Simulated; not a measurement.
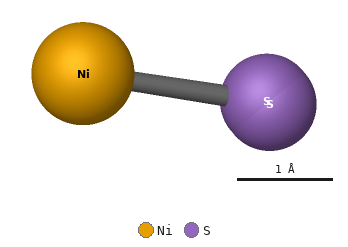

*The structure (ball-and-stick view, seen at a tilt). Sticks mark near contacts.*

Bond lengths as drawn: Ni–S 2.12 to 2.15 Å and S–S 0.05 Å.

# Single-point calculation of NiS2 (charge +1)

- system: NiS2, charge +1, multiplicity 2
- method: UKS BHLYP-d3bjatm/6-31G

Some settings of this run were made unusual or wrong on purpose. The geometry comes from this level: PBE0-D4/def2-TZVP.

### Log
```
Functional definition: BHLYP
  name "BHLYP"
  cite "Becke, J. Chem. Phys. 98, 1372 (1993) doi:10.1063/1.464304"
  cite "Becke, Phys. Rev. A 38, 3098 (1988) doi:10.1103/PhysRevA.38.3098"
  cite "Lee, Yang & Parr, Phys. Rev. B 37, 785 (1988) doi:10.1103/PhysRevB.37.785"
  parameter a = 0.5
  exchange = (1 - a)*b88_x + a*exact_x
  correlation = lyp_c
these checks for a lower state are left out or cut short: starts
564 factors; integrals over basis functions are off by at most 9.2e-5 eV
mean field evaluation 1: about -7834.0918 eV, gradient 2.4e2 eV
mean field evaluation 2: about -6980.5686 eV, gradient 3.1e2 eV
mean field evaluation 4: about -7823.8375 eV, gradient 1.7e2 eV
mean field evaluation 8: about -7929.4026 eV, gradient 1.7e0 eV
mean field evaluation 16: about -7934.7243 eV, gradient 4.7e-3 eV
a density is far from that of the atoms, so the factors are made again for it
682 factors; integrals over basis functions are off by at most 3.1e-5 eV
mean field evaluation 32: about -7929.7822 eV, gradient 2.4e0 eV
mean field -7934.73880605 eV, -291.5962727632 hartree, gradient 3.7e-9 eV, S^2 1.088611; 0 other end points of the search recorded, 1 dependent functions left out
the calculation of the forces begins
reference -7934.73892787 eV, -291.5962772400 hartree; 30, 29 occupied and 24, 25 virtual orbitals, 682 factors
Total energy: -7934.93314948 eV, -291.6034147526 hartree
Atom 0 at    -0.385391     0.151667    -1.168298 Å, force     2.569677    -0.114786    -0.748714 eV/Å
Atom 1 at     1.151383     0.086108     0.338963 Å, force    97.510621    -4.404239 1417417.150623 eV/Å
Atom 2 at     1.151383     0.086108     0.288963 Å, force  -100.328747     4.475266 -1417416.389683 eV/Å
Dipole moment:    -0.033166    -0.017231    -0.066408 e Å
Checks for a lower state left out: starts
```

This output came from the following input.

### The input
```yaml
crystal:
  periodic: [false, false, false]
  atoms:
    - {symbol: Ni, position_ang: [-0.385391, 0.151667, -1.168298]}
    - {symbol: S, position_ang: [1.151383, 0.086108, 0.338963]}
    - {symbol: S, position_ang: [1.151383, 0.086108, 0.288963]}
basis:
  gaussian: {orbitals: 6-31G, point_charges: [{charge: 0.50, position_ang: [6.017, 0.975, 0.129]}]}
total_charge: 1
magnetization: {spin_polarized: true, initial_magnetization: 1}
hamiltonian: {xc: {name: BHLYP}, dispersion: d3bjatm}
scf: {omitted_lower_state_checks: [starts]}
output: {forces: true}
```

Command:
```bash
dft run in.yaml --threads 4 --pin off --events-out ev --progress --plain --max-ram 3916MiB
```

### What the run reported

```tsv
quantity	value
outcome	converged
total energy	−7934.9331 eV
mean-field energy	−7934.7389 eV
dispersion energy	−0.1942 eV
⟨S²⟩	1.089
SCF solution under orbital rotations	stable
largest force (length of the vector)	1417417.154 eV/Å
hardware	4 threads of Arm Neoverse V1, 23 GiB of memory available, shared host
wall time	18 s (CPU time 66 s)
peak memory	0.26 GiB
```

### Diagnosis

This input holds a deliberate fault: two atoms are placed far too close. The run converged all the same; its numbers are those of the faulty input and shouldn't be used. ⟨S²⟩ is 1.09 against 0.75 for a pure state: the solution is spin-contaminated.
